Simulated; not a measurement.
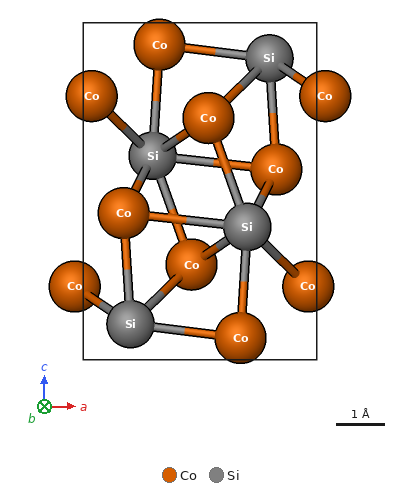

*The structure as given in the input (ball-and-stick view of the cell of the calculation, along the b axis).*

**Co2Si: single-point calculation**

System: Co2Si (12 atoms in the cell).
Method: DFT PBE, scalar-relativistic, plane waves, PAW, no spin polarisation.

The structure derives from an entry of the Crystallography Open Database.

**Input**
```yaml
crystal:
  lattice:
    - [4.8818357025, 0.0, 0.0]
    - [0.0, 3.7112894339, 0.0]
    - [0.0, 0.0, 7.040556557]
  atoms:
    - { symbol: Co, position: [0.9636699374, 0.75, 0.2174615607] }
    - { symbol: Co, position: [0.0363300626, 0.25, 0.7825384393] }
    - { symbol: Co, position: [0.5363300626, 0.25, 0.7174615607] }
    - { symbol: Co, position: [0.4636699374, 0.75, 0.2825384393] }
    - { symbol: Co, position: [0.8266083104, 0.75, 0.5647666964] }
    - { symbol: Co, position: [0.1733916896, 0.25, 0.4352333036] }
    - { symbol: Co, position: [0.6733916896, 0.25, 0.0647666964] }
    - { symbol: Co, position: [0.3266083104, 0.75, 0.9352333036] }
    - { symbol: Si, position: [0.2973663366, 0.75, 0.6056136806] }
    - { symbol: Si, position: [0.7026336634, 0.25, 0.3943863194] }
    - { symbol: Si, position: [0.2026336634, 0.25, 0.1056136806] }
    - { symbol: Si, position: [0.7973663366, 0.75, 0.8943863194] }
basis:
  ecutwfc: 420
  ecutrho_ratio: 4
kpoints:
  mp_grid: { grid: [8, 10, 6] }
hamiltonian:
  xc: pbe
scf:
  occupations: { method: gaussian, width: 0.05 }
output:
  forces: true
  stress: true
  eigenvalues: true
```

Run on 8 threads of AMD EPYC (Zen 5), 64 GiB of memory available, shared host.

Run as:
```bash
dft run input.yaml --threads 8 --pin off --max-ram 22528MiB --backend cpu --events-out ev --progress --plain --runs-dir out
```

**What the program printed**
```
Engine: dft, x86_64-unknown-linux-gnu
Pseudopotentials: kind: paw
Pseudopotential: Co, paw, valence charge 17, recommended cutoff 420 eV (normal), Co.paw
Pseudopotential: Si, paw, valence charge 4, recommended cutoff 420 eV (normal), Si.paw
Functional definition: PBE
  parameter kappa = 0.804
  parameter beta = 0.06672455060314922
  exchange = pbe_x(kappa = kappa, mu = beta*pi^2/3)
  correlation = pbe_c(beta = beta)
Crystal: 12 atoms, lattice volume = 127.560 Å³
Basis set: ecut = 420 eV, 2491 PW (Γ), exchange–correlation on 72×50×96 points (8 copies of the dense FFT grid, shifted against one another)
Bands: 92, of which v1, the nominal top of the filled ones, is band 76 counted from 1 (75 counted from 0)
Symmetry: 8 space group operations
Space group: Pnma (ITA 62), of the structure as read, at distance tolerance 5.0e-5 Å
k-points: 120 of 480
Non-local potential: Co, projectors of the file, l = 0: 3, l = 1: 2, l = 2: 3, l = 3: 1
Non-local potential: Si, projectors of the file, l = 0: 2, l = 1: 2, l = 2: 2
PAW form: soft (Blöchl's): semilocal exchange-correlation on the pseudo side does not see the compensation charge
PAW one-centre angular grid: Co, 590 points (default); XC on 64 Gauss nodes
PAW one-centre angular grid: Si, 110 points (default); XC on 64 Gauss nodes
Initial density: superposition of atomic densities (neutral atoms: chi_scale 0, normalization atom), corrected by the library's trained network
Initial wavefunctions: pseudopotential atomic-orbital guess
Functional: x = pbe(κ = 0.804, μ = 0.2195149727645171), c = pbe(β = 0.06672455060314922)
SCF iter   1: F=—  HF=-43557.754310 eV  |F-HF|=—  |Δ(HF+E_count)|=         —  Δρ=6.12e-3  dr2=1.09e-2  ethr=1.77e-3  ⟨swp⟩=5.9  Hψ=40405  notcnv=0  defer=23
preconditioner: auto → Kerker (q_TF=auto, 2.809 Å⁻¹)  [metal: Δε(μ)=0.004 eV  Ē_g=6.059 eV  σ=0.050 eV  W_gap=0.04  n_scr=52 (ndim 8)  ℏωp=30.8 eV  f_vac=0.000  D(μ)=16.51/eV (n_scr^D=240)]
SCF iter   2: F=—  HF=-43557.754418 eV  |F-HF|=—  |Δ(HF+E_count)|=   1.08e-4  Δρ=2.99e-3  dr2=2.79e-3  ethr=7.19e-6  ⟨swp⟩=2.2  Hψ=18218  notcnv=0  defer=242
SCF iter   3: F=—  HF=-43557.754715 eV  |F-HF|=—  |Δ(HF+E_count)|=   2.97e-4  Δρ=7.62e-4  dr2=2.63e-4  ethr=1.84e-6  ⟨swp⟩=2.1  Hψ=16376  notcnv=0  defer=242
SCF iter   4: F=—  HF=-43557.754720 eV  |F-HF|=—  |Δ(HF+E_count)|=   4.55e-6  Δρ=2.33e-4  dr2=4.83e-5  ethr=1.73e-7  ⟨swp⟩=2.4  Hψ=16234  notcnv=0  defer=242
SCF iter   5: F=—  HF=-43557.754691 eV  |F-HF|=—  |Δ(HF+E_count)|=   2.86e-5  Δρ=8.28e-5  dr2=7.36e-6  ethr=3.18e-8  ⟨swp⟩=2.4  Hψ=15242  notcnv=0  defer=242
SCF iter   6: F=—  HF=-43557.754690 eV  |F-HF|=—  |Δ(HF+E_count)|=   1.16e-6  Δρ=2.79e-5  dr2=5.04e-7  ethr=4.84e-9  ⟨swp⟩=2.0  Hψ=13910  notcnv=0  defer=242
SCF iter   7: F=-43557.754690 eV  HF=-43557.754690 eV  |F-HF|=1.88e-8  |Δ(HF+E_count)|=   3.09e-8  Δρ=5.71e-6  dr2=2.28e-8  ethr=6.58e-11  ⟨swp⟩=8.2  Hψ=48442  notcnv=0
SCF 1 converged in 7 iterations: F = -43557.754690 eV  dr2 = 2.28e-8
  greatest PAW one-centre occupation: 1.000 electrons in one spin orbital (limit 2), on the Co atom at site 3 (counted from 0), in its partial waves of l = 1
SCF converged after 7 iterations
Free energy (F): -43557.754690 eV
Harris-Foulkes:  -43557.754690 eV  (|F-HF|=1.88e-8)
Internal energy: -43557.733639 eV  (E = F + TS)
E sigma→0 (E₀):  -43557.744164 eV
Entropy (-TS):   -0.021051 eV (-1.754 meV/atom)
Fermi energy:    17.603308 eV
--- Per-component energies (eV) ---
  E_band       = -1898.660728
  E_kinetic    = 3833.641477
  E_local      = -26111.764205  (includes V_loc(G=0)·N_el)
  E_nonlocal   = 3742.360470
  E_hartree    = 11212.431950
  E_xc         = -1507.595986
  E_vxc        = -1848.892404  (∫ρ·V_xc dr)
  E_paw        = -14182.188918  (= ΣΔE_a)
  E_vpaw       = -3938.867954  (= ΣTr[D̂ρ^β])
  E_aug_tail   = 0.000808  (compensation charges beyond the density's cutoff)
  E_ewald      = -20544.619235
  E_smearing   = -0.021051  (= −TS)
  E_closure    = -0.000000  (closes the sum)
  Σ components = -43557.754690   (vs F -43557.754690, Δ=0.00e0)
--- Forces (eV/Å), atoms counted from 1 ---
  atom   1  Co    -0.03681782     0.00000000    -0.05448507
  atom   2  Co     0.03681782    -0.00000000     0.05448507
  atom   3  Co     0.03681782    -0.00000000    -0.05448507
  atom   4  Co    -0.03681782     0.00000000     0.05448507
  atom   5  Co     0.02599111    -0.00000000     0.02341397
  atom   6  Co    -0.02599111     0.00000000    -0.02341397
  atom   7  Co    -0.02599111     0.00000000     0.02341397
  atom   8  Co     0.02599111    -0.00000000    -0.02341397
  atom   9  Si     0.01566541    -0.00000000     0.01058176
  atom  10  Si    -0.01566541     0.00000000    -0.01058176
  atom  11  Si    -0.01566541     0.00000000     0.01058176
  atom  12  Si     0.01566541     0.00000000    -0.01058176
  max |Σ_I F_I| component: 8.67e-18 eV/Å
--- Stress (GPa, compression-positive) ---
       -0.726950      -0.000000      -0.000000
       -0.000000      -0.881328       0.000000
       -0.000000       0.000000       0.160982
  P = ⅓ Tr σ = -0.4824 GPa (-4.824 kbar)
--- Band table (eV; the first three rows and the last of 120) ---
  k-point 0: bands = ["-77.1917", "-77.1814", "-77.1674", "-77.1634", "-77.1607", "-77.1586", "-77.1573", "-77.1559", "-40.6643", "-40.6488", "-40.5349", "-40.5316", "-40.5177", "-40.5133", "-40.5066", "-40.4987", "-40.4957", "-40.4917", "-40.4811", "-40.4789", "-40.4783", "-40.4578", "-40.4564", "-40.4522", "-40.4369", "-40.4365", "-40.4143", "-40.4101", "-40.4049", "-40.3780", "-40.3717", "-40.3656", "5.1949", "7.6464", "7.9819", "9.8644", "11.4276", "11.6655", "12.6169", "12.7554", "13.0761", "13.4013", "13.5525", "13.6220", "13.9088", "13.9990", "14.1338", "14.1481", "14.4628", "14.6474", "14.7617", "14.8198", "14.9744", "15.0645", "15.4060", "15.4841", "15.8458", "15.8497", "15.9916", "16.1000", "16.1467", "16.1857", "16.3694", "16.4875", "16.5332", "16.5864", "16.5979", "16.7565", "16.8144", "16.8459", "16.8747", "17.1955", "17.2043", "17.2830", "17.3646", "17.5545", "17.6508", "17.6700", "18.0499", "18.4896", "19.2218", "19.6082", "20.0188", "20.9873", "21.0503", "21.4947", "21.6947", "21.8329", "22.8297", "23.1823", "23.4853", "23.9976"]
  k-point 1: bands = ["-77.1912", "-77.1825", "-77.1663", "-77.1633", "-77.1610", "-77.1583", "-77.1577", "-77.1561", "-40.6634", "-40.6500", "-40.5337", "-40.5312", "-40.5155", "-40.5155", "-40.5101", "-40.4989", "-40.4947", "-40.4911", "-40.4825", "-40.4803", "-40.4747", "-40.4567", "-40.4563", "-40.4520", "-40.4393", "-40.4387", "-40.4131", "-40.4064", "-40.4053", "-40.3769", "-40.3744", "-40.3657", "5.2766", "7.0796", "8.5525", "9.8543", "11.4272", "11.7872", "12.3526", "12.7935", "13.1133", "13.3479", "13.4977", "13.7947", "13.8063", "14.0365", "14.0644", "14.2088", "14.4495", "14.6227", "14.6874", "14.7505", "15.0065", "15.2204", "15.3477", "15.4156", "15.7535", "15.8946", "16.0449", "16.0915", "16.1761", "16.2245", "16.4814", "16.5108", "16.5125", "16.5374", "16.7022", "16.7459", "16.8096", "16.8794", "16.8796", "17.1575", "17.2330", "17.2636", "17.4599", "17.4878", "17.6462", "17.8446", "17.9566", "18.4483", "19.1730", "19.3487", "19.7980", "20.3379", "21.6368", "21.6656", "21.9966", "22.0903", "22.7869", "23.1746", "23.3450", "24.2021"]
  k-point 2: bands = ["-77.1898", "-77.1850", "-77.1641", "-77.1630", "-77.1614", "-77.1589", "-77.1577", "-77.1565", "-40.6607", "-40.6530", "-40.5300", "-40.5294", "-40.5205", "-40.5172", "-40.5099", "-40.4997", "-40.4923", "-40.4907", "-40.4853", "-40.4837", "-40.4674", "-40.4578", "-40.4527", "-40.4511", "-40.4439", "-40.4437", "-40.4107", "-40.4064", "-40.3984", "-40.3808", "-40.3739", "-40.3672", "5.5191", "6.4438", "9.1680", "9.7927", "11.4848", "11.9699", "12.0851", "12.6955", "13.2096", "13.2213", "13.4643", "13.5918", "13.9363", "14.0026", "14.1450", "14.3226", "14.4325", "14.5178", "14.5522", "14.6422", "15.0646", "15.2362", "15.3540", "15.3764", "15.8197", "15.9136", "16.0378", "16.1382", "16.3083", "16.3256", "16.4448", "16.4680", "16.5188", "16.6098", "16.7255", "16.7450", "16.8185", "16.9254", "16.9784", "17.1177", "17.2206", "17.3427", "17.4980", "17.6234", "17.6482", "17.7347", "18.2171", "18.3366", "18.4319", "19.5237", "19.6138", "19.8217", "21.4998", "21.5906", "22.6900", "22.7336", "22.8526", "23.1371", "23.3653", "24.6694"]
  k-point 119: bands = ["-77.1724", "-77.1724", "-77.1724", "-77.1724", "-77.1617", "-77.1617", "-77.1617", "-77.1617", "-40.5809", "-40.5809", "-40.5809", "-40.5809", "-40.5217", "-40.5217", "-40.5217", "-40.5217", "-40.5087", "-40.5087", "-40.5087", "-40.5087", "-40.4502", "-40.4502", "-40.4502", "-40.4502", "-40.4221", "-40.4221", "-40.4221", "-40.4221", "-40.3757", "-40.3757", "-40.3757", "-40.3757", "8.7312", "8.7312", "8.7312", "8.7312", "10.8400", "10.8400", "10.8400", "10.8400", "13.5940", "13.5940", "13.5940", "13.5940", "14.0270", "14.0270", "14.0270", "14.0270", "14.7850", "14.7850", "14.7850", "14.7850", "15.2545", "15.2545", "15.2545", "15.2545", "15.6140", "15.6140", "15.6140", "15.6140", "16.1878", "16.1878", "16.1878", "16.1878", "16.4095", "16.4095", "16.4095", "16.4095", "16.6391", "16.6391", "16.6391", "16.6391", "17.0191", "17.0191", "17.0191", "17.0191", "17.9170", "17.9170", "17.9170", "17.9170", "19.1228", "19.1228", "19.1228", "19.1228", "21.2217", "21.2217", "21.2217", "21.2217", "24.2538", "24.2538", "24.2538", "24.2538"]
```

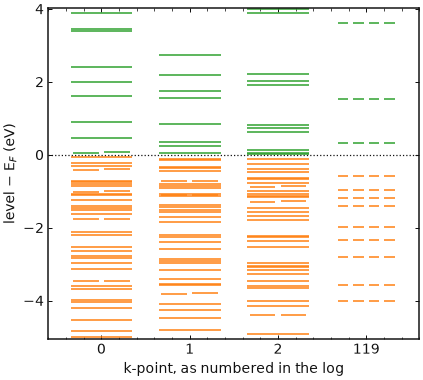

*Kohn–Sham levels near the Fermi level (dotted) at the few k-points that the log prints; levels within 0.02 eV of each other stand side by side.*

The system is metallic on the full mesh.

**Summary**

| quantity | value |
| --- | --- |
| outcome | converged |
| space group (tolerance 0.01 Å) | Pnma (62) |
| electrons treated | 152 |
| free energy | −43557.7547 eV |
| Fermi energy | 17.603 eV |
| gap on the k-point mesh | none (metallic) |
| pressure | −0.48 GPa |
| largest force (length of the vector) | 0.066 eV/Å |
| wall time | 3 s (CPU time 23 s) |
| peak memory | 1.5 GiB |

The run has no spin polarisation, so a magnetic state may lie lower.
